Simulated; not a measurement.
# Vibrational modes of EuCd₂Sb₂

EuCd₂Sb₂, trigonal, space group P3̄m1 (No. 164), with a = 4.695 Å and c = 7.441 Å. Drawn are three of the zone-centre modes. The arrows give direction and relative size of each atom's displacement. Modes computed with PBEsol by linear response (a plane-wave cutoff of 420 eV and 12 × 12 × 6 k-points), at the computed lattice constants.

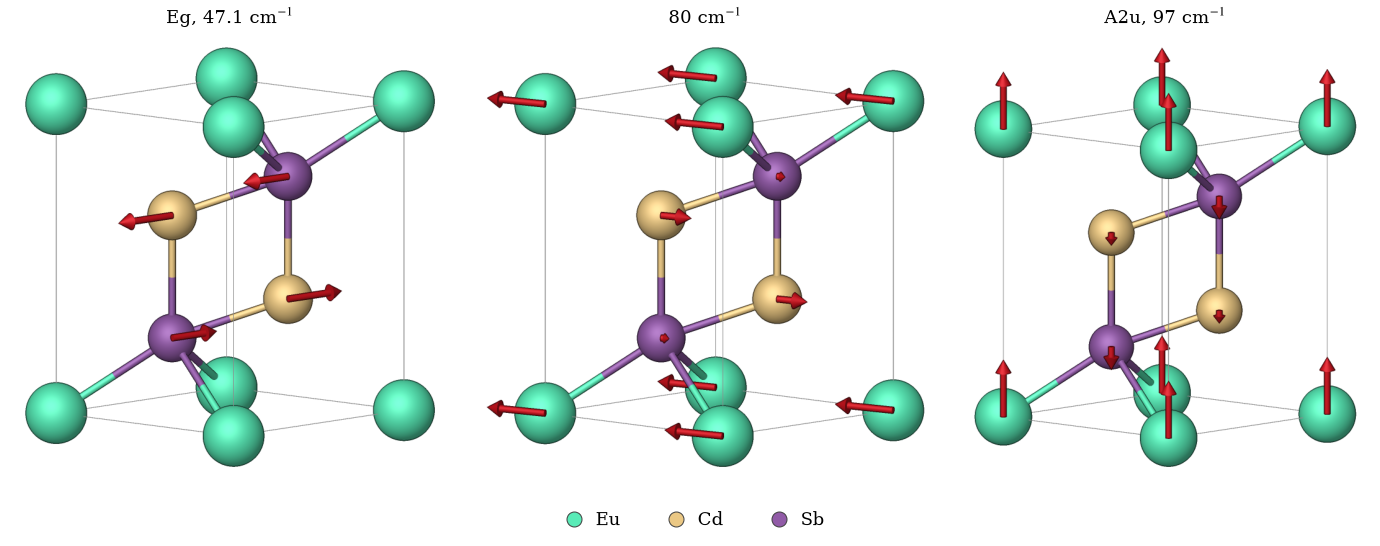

The Eg mode at 47.1 cm⁻¹ is twofold, so the motion can also point elsewhere; in it the Eu atom stays at rest and the Cd atoms and the Sb atoms move. The mode at 80 cm⁻¹ is twofold, so the motion can also point elsewhere; in it Eu has 70 % of the kinetic energy. The A2u mode at 97 cm⁻¹: Eu has 74 % of the kinetic energy.

The run is spin-polarised and ferromagnetic; other magnetic orders weren't compared here.

Run time: 38 min on 4 threads of Arm Neoverse V1, shared host (DFPT phonons, PBEsol, spin-polarised, EuCd2Sb2, 5 atoms, k-mesh 12×12×6, cutoff 420 eV).
